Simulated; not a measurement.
**AlSiH₅ (singlet): trial inputs and their diagnosis at distance Al1–H4 along a hydrogen transfer = 1.586 Å**

2 inputs are run for AlSiH₅ (singlet) as typed; the log has to tell whether the result can be used and what must change.

Method: the settings change from run to run; program: unnamed code, Gaussian basis.

**1. The system**

The geometry derives from fragments relaxed apart (PBE0/def2-TZVP) and kept rigid, so it is no stationary point. A hydrogen atom is moved between rigid fragments.

7 atoms, charge 0, spin multiplicity 1.

Atoms are counted from 1 here; the program's logs count them from 0.

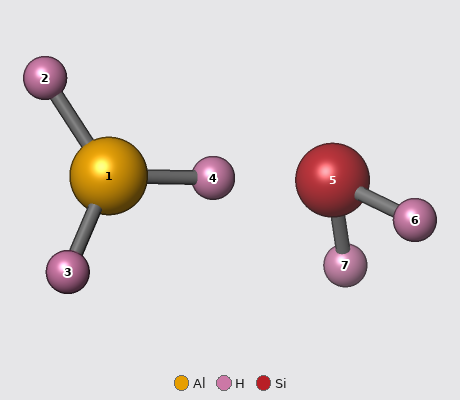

The structure; aluminium amber, hydrogen pink, silicon red; atoms are numbered from 1 in the order of the file.

Coordinates:

```
Al   -1.7232    0.0293    0.0000
H    -2.5162    1.4027    0.0000
H    -2.5162   -1.3441    0.0000
H    -0.1374    0.0293    0.0000
Si    1.6768    0.0293    0.0000
H     2.2889   -0.8450    1.0900
H     2.2889   -0.8450   -1.0900
```

**2. Attempt 1**

in.yaml

```yaml
crystal:
  periodic: [false, false, false]
  atoms:
    - {symbol: Al, position_ang: [-1.723247, 0.029322, 0.000000]}
    - {symbol: H, position_ang: [-2.516171, 1.402706, 0.000000]}
    - {symbol: H, position_ang: [-2.516171, -1.344062, 0.000000]}
    - {symbol: H, position_ang: [-0.137400, 0.029322, 0.000000]}
    - {symbol: Si, position_ang: [1.676753, 0.029322, 0.000000]}
    - {symbol: H, position_ang: [2.288933, -0.844962, 1.090012]}
    - {symbol: H, position_ang: [2.288933, -0.844962, -1.090012]}
basis:
  gaussian: {orbitals: cc-pVDZ}
correlation: {method: sc_nevpt2, electrons: valence, active_space: {window: {electrons: 2, orbitals: 2}, states: [{multiplicity: 2, weights: [-1, 1]}]}}
accuracy: high
```

On the command line:

```console
dft run in.yaml --threads 1 --pin off --events-out ev --progress --plain --max-ram 2393MiB
```

The log of the run:

```text
Error: set 0 asks for 2 states and needs as many positive weights; it has [-1.0, 1.0]
```

It took 0.03 s on 1 thread of Arm Neoverse V2, shared host.

What is wrong: The run was refused. The states' weights or spin are impossible. Fix: give positive weights and a multiplicity that fits.

**3. Attempt 2**

in.yaml

```yaml
crystal:
  periodic: [false, false, false]
  atoms:
    - {symbol: Al, position_ang: [-0.911942, 0.015517, 0.000000]}
    - {symbol: H, position_ang: [-1.331558, 0.742312, 0.000000]}
    - {symbol: H, position_ang: [-1.331558, -0.711278, 0.000000]}
    - {symbol: H, position_ang: [-0.072712, 0.015517, 0.000000]}
    - {symbol: Si, position_ang: [0.887338, 0.015517, 0.000000]}
    - {symbol: H, position_ang: [1.211303, -0.447154, 0.576834]}
    - {symbol: H, position_ang: [1.211303, -0.447154, -0.576834]}
basis:
  gaussian: {orbitals: 6-31G}
magnetization: {spin_polarized: true, initial_magnetization: 0}
correlation: {method: ccsd_t, electrons: outside_noble_gas}
output: {forces: true}
```

Launched as before.

The log of the run:

```text
Functional definition: HF
  name "HF"
  cite "Fock, Z. Phys. 61, 126 (1930) doi:10.1007/BF01340294"
  parent pbe
  exchange = exact_x
  correlation = 0
440 factors; integrals over basis functions are off by at most 1.5e-4 eV
mean field evaluation 1: about -14439.2985 eV, gradient 1.1e1 eV
mean field evaluation 2: about -14439.7423 eV, gradient 1.1e1 eV
mean field evaluation 4: about -14440.7952 eV, gradient 5.6e-1 eV
mean field evaluation 8: about -14440.8047 eV, gradient 4.6e-2 eV
mean field evaluation 16: about -14440.3560 eV, gradient 5.6e-1 eV
mean field evaluation 32: about -14439.8418 eV, gradient 4.5e0 eV
mean field evaluation 64: about -14440.3098 eV, gradient 3.7e-4 eV
mean field -14440.80478115 eV, -530.6897873784 hartree, gradient 6.6e-6 eV, S^2 0.000000; 7 other end points of the search recorded, 0 dependent functions left out
determinant -14440.80478115 eV, -530.6897873784 hartree, with singles and doubles -14444.03556973 eV, -530.8085166688 hartree
determinant -14440.30983957 eV, -530.6715986107 hartree, with singles and doubles -14443.33523359 eV, -530.7827797900 hartree
10 core orbitals not correlated: weight in the atoms' cores, before any rotation towards them, 0.997 or more for the frozen orbitals, at most 0.002 for the correlated occupied ones
reference -14440.80478115 eV, -530.6897873784 hartree; 6, 6 occupied and 20, 20 virtual orbitals, 440 factors
second order -2.46222775 eV of doubles, -0.00000000 eV of singles
cycle   1  -3.23083403 eV  change   -4.5e-5 eV  update   1.7e-4
cycle   2  -3.23085488 eV  change   -2.1e-5 eV  update   9.3e-5
cycle   3  -3.23085199 eV  change    2.9e-6 eV  update   3.4e-5
cycle   4  -3.23084541 eV  change    6.6e-6 eV  update   1.1e-5
cycle   5  -3.23085209 eV  change   -6.7e-6 eV  update   3.0e-6
cycle   6  -3.23085603 eV  change   -3.9e-6 eV  update   1.2e-6
cycle   7  -3.23085608 eV  change   -5.2e-8 eV  update   4.6e-7
perturbative correction -0.05130669 eV, -0.0018854861 hartree
the calculation of the forces begins
Total energy: -14444.08694392 eV, -530.8104046354 hartree
Atom 0 at    -0.911942     0.015517     0.000000 Å, force   -14.002836     1.109766    -0.000000 eV/Å
Atom 1 at    -1.331558     0.742312     0.000000 Å, force   -30.036516    51.383628     0.000000 eV/Å
Atom 2 at    -1.331558    -0.711278     0.000000 Å, force   -29.517598   -51.797222    -0.000000 eV/Å
Atom 3 at    -0.072712     0.015517     0.000000 Å, force    25.564847    -1.646702     0.000000 eV/Å
Atom 4 at     0.887338     0.015517     0.000000 Å, force    -5.636010    80.252861     0.000000 eV/Å
Atom 5 at     1.211303    -0.447154     0.576834 Å, force    26.814056   -39.651165    52.714025 eV/Å
Atom 6 at     1.211303    -0.447154    -0.576834 Å, force    26.814056   -39.651165   -52.714025 eV/Å
Dipole moment:    -0.563528    -0.463928     0.000000 e Å
```

Wall time 1.7 s (1 thread of Arm Neoverse V2, shared host).

**Diagnosis.** The run converged, which proves nothing about the input. The coordinates are scaled by the bohr-ångström factor. The shortest distance is 0.81 Å, against 1.53 Å in the geometry of step 1. Its energy belongs to another geometry. Fix: restore the coordinates in ångström.

**4. How the runs ended**

| attempt | level | ended | cause | time |
| --- | --- | --- | --- | --- |
| 1 | NEVPT2(2,2)/cc-pVDZ | refused | the states' weights or spin are impossible | 0.03 s |
| 2 | CCSD(T) on UHF/6-31G | converged | the coordinates are scaled by the bohr-ångström factor | 1.7 s |

1 refused, 1 converged. The input that converges on a wrong geometry or spin is the dangerous one: no error points at it, so geometry and ⟨S²⟩ have to be checked.
